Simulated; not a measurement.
# Relaxation around Nb on the Mg site in MgO

Nb on the Mg site in MgO, a crystal with space group Fm3̄m: charge state +2, in a supercell of 54 atoms whose total spin moment was set to 1 μB. The atoms were relaxed with r²SCAN.

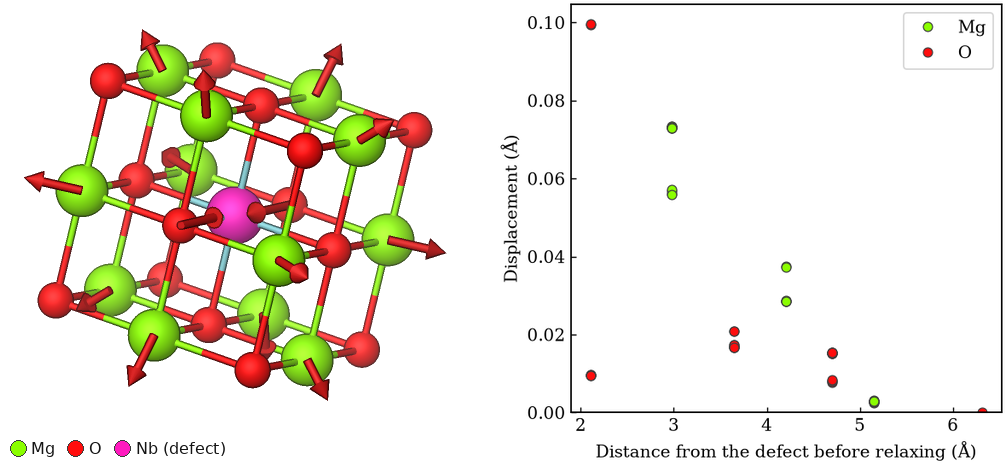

Left: the surroundings of the defect before relaxing, with arrows 15 times as long as the displacements. Right: how far each other atom moves.

The nearest neighbours of the Nb atom are six O. Their distance from it shrinks from 2.10 to 2.07 Å on average. They don't all do so alike: afterwards they lie between 2.00 and 2.10 Å away. The largest displacement of another atom is 0.10 Å; beyond 4.5 Å, half the shortest distance between a defect and its periodic image, no atom moves by more than 0.02 Å.

Measured cost: 4.2 min on 4 threads of Arm Neoverse V1, shared host (relaxation of atoms, r2SCAN, spin-polarised, Mg26NbO27, 54 atoms, charge +2, k-mesh 1×1×1, cutoff 500 eV).
